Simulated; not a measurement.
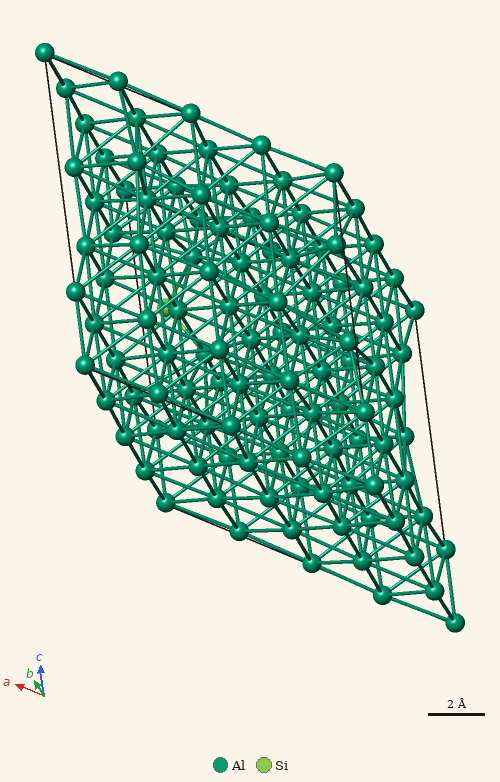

Figure 1. The structure (ball-and-stick view of the cell of the calculation, seen at an oblique angle). An atom can appear more than once, as a periodic image.

**Single-point calculation of Al$_{64}$Si (part 1 of 2)**

- system: Al$_{64}$Si (defect cell, 65 atoms in the cell)
- method: DFT PBE, scalar-relativistic, plane waves, PAW, spin-polarised

The structure derives from an entry of the Crystallography Open Database.

**Input**
```yaml
crystal:
  lattice:
    - [0.0, 8.09922, 8.09922]
    - [8.09922, 0.0, 8.09922]
    - [8.09922, 8.09922, 0.0]
  atoms:
    - { symbol: Al, position: [-0.0019079212, 0.0030428252, 0.0055765474] }
    - { symbol: Al, position: [-0.0021821267, 0.003209007, 0.2402331453] }
    - { symbol: Al, position: [0.0311023456, -0.0292779726, 0.4670778164] }
    - { symbol: Al, position: [0.0313704115, -0.0301484361, 0.7781834068] }
    - { symbol: Al, position: [0.0012167409, 0.2509758121, -0.0023193498] }
    - { symbol: Al, position: [0.0060412365, 0.2556303197, 0.2324005794] }
    - { symbol: Al, position: [0.0310134849, 0.2807997252, 0.4672023083] }
    - { symbol: Al, position: [0.0060217685, 0.2558270263, 0.7535627217] }
    - { symbol: Al, position: [0.0010391836, 0.5000461889, -0.002301489] }
    - { symbol: Al, position: [-0.0022131358, 0.5083099235, 0.2403103057] }
    - { symbol: Al, position: [-0.0016633674, 0.5079453512, 0.5005621594] }
    - { symbol: Al, position: [0.0017494805, 0.5000299101, 0.7480615075] }
    - { symbol: Al, position: [-0.0020910016, 0.7429190615, 0.0059094354] }
    - { symbol: Al, position: [0.0027220442, 0.7496860756, 0.2475197103] }
    - { symbol: Al, position: [-0.0015562946, 0.7429307737, 0.5005052241] }
    - { symbol: Al, position: [0.0058577606, 0.7345509005, 0.7536639383] }
    - { symbol: Al, position: [0.2513576187, -0.0014266083, -0.0013578953] }
    - { symbol: Al, position: [0.2587325394, 0.0030744679, 0.2401910127] }
    - { symbol: Al, position: [0.2665095164, -0.0050404827, 0.4931182948] }
    - { symbol: Al, position: [0.2583222846, 0.0034096249, 0.7453375157] }
    - { symbol: Al, position: [0.2503281134, 0.2507034374, -0.0023535316] }
    - { symbol: Al, position: [0.2585688893, 0.2475317181, 0.2403432834] }
    - { symbol: Al, position: [0.2581703349, 0.2480523914, 0.5005477516] }
    - { symbol: Al, position: [0.250287707, 0.2514095106, 0.7481719409] }
    - { symbol: Al, position: [0.2512676596, 0.5009097352, -0.0011043383] }
    - { symbol: Al, position: [0.2471728599, 0.4969243569, 0.2516386078] }
    - { symbol: Al, position: [0.2513426843, 0.5010357416, 0.4960654682] }
    - { symbol: Al, position: [0.2501367293, 0.4999522798, 0.7483111535] }
    - { symbol: Al, position: [0.2467797607, 0.7543316281, -0.005886153] }
    - { symbol: Al, position: [0.247395548, 0.7538812725, 0.2512261655] }
    - { symbol: Al, position: [0.2581424183, 0.7427885481, 0.5005876749] }
    - { symbol: Al, position: [0.2585183823, 0.7426191283, 0.7450940478] }
    - { symbol: Al, position: [0.4931502648, 0.0031115859, 0.0056345582] }
    - { symbol: Al, position: [0.5011597115, -0.0002818588, 0.2487444337] }
    - { symbol: Al, position: [0.5011230941, 0.0005849567, 0.4972692624] }
    - { symbol: Al, position: [0.493000769, 0.0033119241, 0.7451899222] }
    - { symbol: Al, position: [0.4931798369, 0.2476519962, 0.0058344873] }
    - { symbol: Al, position: [0.4999547776, 0.2523881398, 0.247553485] }
    - { symbol: Al, position: [0.4931817914, 0.2481852752, 0.5005047602] }
    - { symbol: Al, position: [0.4848156393, 0.2556183524, 0.7536214792] }
    - { symbol: Al, position: [0.5045859872, 0.4965462248, -0.0059250589] }
    - { symbol: Al, position: [0.5041598292, 0.4971456228, 0.2512544399] }
    - { symbol: Al, position: [0.4930395499, 0.5078975733, 0.5006018651] }
    - { symbol: Al, position: [0.4928779949, 0.5082180324, 0.7451019305] }
    - { symbol: Al, position: [0.5047161319, 0.7544092913, -0.0058141575] }
    - { symbol: Al, position: [0.4999363315, 0.7496365987, 0.2475815903] }
    - { symbol: Al, position: [0.5010244637, 0.7509371402, 0.4974142903] }
    - { symbol: Al, position: [0.5002766104, 0.7500324255, 0.7491716922] }
    - { symbol: Al, position: [0.7452585312, -0.0049636105, 0.0145250856] }
    - { symbol: Al, position: [0.7500133199, -2.48835e-05, 0.2489223015] }
    - { symbol: Al, position: [0.745325431, -0.0049340305, 0.493141798] }
    - { symbol: Al, position: [0.7204237955, -0.0300082434, 0.7782616017] }
    - { symbol: Al, position: [0.7533063772, 0.2478646011, 0.0055790733] }
    - { symbol: Al, position: [0.7534598346, 0.2476272125, 0.2402630833] }
    - { symbol: Al, position: [0.7210131869, 0.2808854761, 0.4670914908] }
    - { symbol: Al, position: [0.7201918218, 0.2810779603, 0.7781664547] }
    - { symbol: Al, position: [0.7488498947, 0.5010223327, -0.0013096523] }
    - { symbol: Al, position: [0.7533686161, 0.5084514161, 0.2402108288] }
    - { symbol: Al, position: [0.7452199007, 0.5164523529, 0.4930474865] }
    - { symbol: Al, position: [0.7536911995, 0.5080842558, 0.7452597238] }
    - { symbol: Al, position: [0.7533847063, 0.7428341424, 0.0056921825] }
    - { symbol: Al, position: [0.7499520643, 0.7510354227, 0.2486627372] }
    - { symbol: Al, position: [0.7508820063, 0.750964459, 0.4971300286] }
    - { symbol: Al, position: [0.7535524096, 0.7427689401, 0.7451650343] }
    - { symbol: Si, position: [0.8757512693, 0.1255122953, 0.622848295] }
magnetization:
  spin_polarized: true
basis:
  ecutwfc: 420
  fft_grid_basis: typed
kpoints:
  mp_grid: { grid: [1, 1, 1] }
hamiltonian:
  xc: pbe
  pseudopotentials: { kind: paw }
scf:
  occupations: { method: gaussian, width: 0.05 }
  n_extra_bands: 23
output:
  forces: true
  stress: false
  eigenvalues: true
  bader: false
  write_density: false
  volumetric_format: npy
  populations: true
  band_densities:
    - { e_range: [-0.78, -0.17] }
    - { e_range: [0.17, 0.78] }
    - { e_range: [0.15, 0.54] }
    - { e_range: [-0.61, -0.15] }
    - { e_range: [0.74, 0.8] }
    - { e_range: [-1.16, -1.04] }
  dos:
    e_range: [-30, 8]
    de: 0.02
    method: { smearing: { sigma: 0.03, scheme: gaussian } }
    projected: { site_lists: { Al: [Al], Si: [Si] } }
checkpoint:
  read: start.run
  write: ck
  compress: false
  write_wavefunctions: false
  write_every: 100000
```

Run on 4 threads of Arm Neoverse N1, 98 GiB of memory available, shared host.

Command:
```bash
dft run input.yaml --threads 4 --pin off --max-ram 10240MiB --backend cpu --events-out ev --progress --plain --runs-dir out
```

**The program's output**
```
Warning: checkpoint.read: spin seed differs: saved 4831fccbde0d…, current c398c5e45ed8…; the loaded state replaces the seed-built initial guess (but the starting_ns of a DFT+U solve that opens without the state's occupation matrices), so the run may converge into the producing seed's basin, or, where the symmetry group that follows from this deck's starting moments and starting_ns does not hold the saved magnetisation, lose that magnetisation at its first build. Where atoms have moved since the state was saved, this difference can also decide whether moments are moved with them. A self-consistent run of this deck without the state starts from its starting moments and, under a DFT+U term, its starting_ns
scf.n_extra_bands = 23 over 98 filled bands (N_el = 196.0): the run solves 121 bands
Engine: dft, aarch64-unknown-linux-gnu
Pseudopotentials: kind: paw
Pseudopotential: Al, paw, valence charge 3, recommended cutoff 420 eV (normal), Al.paw
Pseudopotential: Si, paw, valence charge 4, recommended cutoff 420 eV (normal), Si.paw
Functional definition: PBE
  parameter kappa = 0.804
  parameter beta = 0.06672455060314922
  exchange = pbe_x(kappa = kappa, mu = beta*pi^2/3)
  correlation = pbe_c(beta = beta)
Crystal: 65 atoms, lattice volume = 1062.575 Å³
Basis set: ecut = 420 eV, 20827 PW (Γ), exchange–correlation on 160×160×160 points (8 copies of the dense FFT grid, shifted against one another)
Bands: 121, of which v1, the nominal top of the filled ones, is band 98 counted from 1 (97 counted from 0)
Symmetry: 1 space group operations
Space group: P1 (ITA 1), of the structure as read, at distance tolerance 1.0e-4 Å
k-points: 1
Non-local potential: Al, projectors of the file, l = 0: 2, l = 1: 2, l = 2: 1
Non-local potential: Si, projectors of the file, l = 0: 2, l = 1: 2, l = 2: 2
PAW form: soft (Blöchl's): semilocal exchange-correlation on the pseudo side does not see the compensation charge
PAW one-centre angular grid: Al, 110 points (default); XC on 64 Gauss nodes
PAW one-centre angular grid: Si, 110 points (default); XC on 64 Gauss nodes
Initial density: read from a saved state, or passed on in memory by an earlier SCF of this step, an earlier step, the calling program or the single point that the run made first
Stability of the state it starts from, as read at its close in the collinear treatment: not read negative (Ritz values of 1 − χ₀K, real part plus size of imaginary part, from 0.48 to 0.60, by its mixing steps under no symmetry); its run was given moments
Initial wavefunctions: pseudopotential atomic-orbital guess
Functional: x = pbe(κ = 0.804, μ = 0.2195149727645171), c = pbe(β = 0.06672455060314922)
iter 1 solved again at ethr=2.53e-7 eV; its pass at ethr=3.10e-3 eV (dr2=4.96e-4 eV) is discarded
```

The run behind this (65 atoms in its input, 3 SCF iterations) took 15 s (wall time) on 4 threads of Arm Neoverse N1. The machine was shared, so the time is rough. The program was a development build.
